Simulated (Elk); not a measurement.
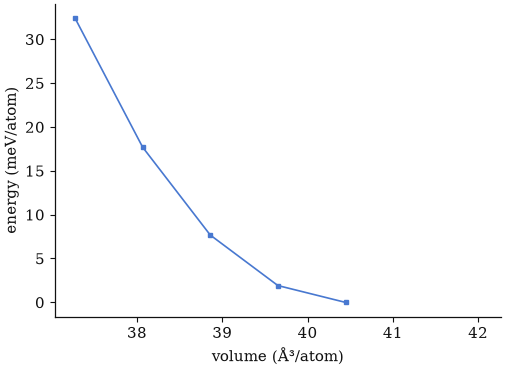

The figure shows the energy against volume for BaTe, space group Fm-3m (No. 225).

Starting cell:
```xyz
2
Lattice="0.0000 3.4100 3.4100 3.4100 0.0000 3.4100 3.4100 3.4100 0.0000" Properties=species:S:1:pos:R:3 pbc="T T T"
Ba    0.0000    0.0000    0.0000
Te    3.4100    3.4100    3.4100
```

Calculation (Elk 11.2.3 (patched build)): all-electron LAPW DFT, no spin polarisation; energies at scaled volumes of the given cell, shape and fractions fixed, counted from the fit's minimum, third-order Birch-Murnaghan fit. Level: LDA.

k mesh 7×7×7; occupations Fermi–Dirac; smearing width 0.05 eV; potentials APW+lo converged; program settings rgkmax 10.

The points at volume 41.24 Å³/atom and 42.03 Å³/atom are left out of the plot. What values does the calculation give there?

```tsv
volume (Å³/atom)	energy (meV/atom)
41.24	1.54
42.03	6.09
```

The LDA equation of state behind this (2 atoms in its input) took 99 s (wall time) on 4 threads of AMD EPYC 9R45 (Zen 5). Launch command: `OMP_NUM_THREADS=4 elk`. The host was shared with other jobs, which can slow a run.
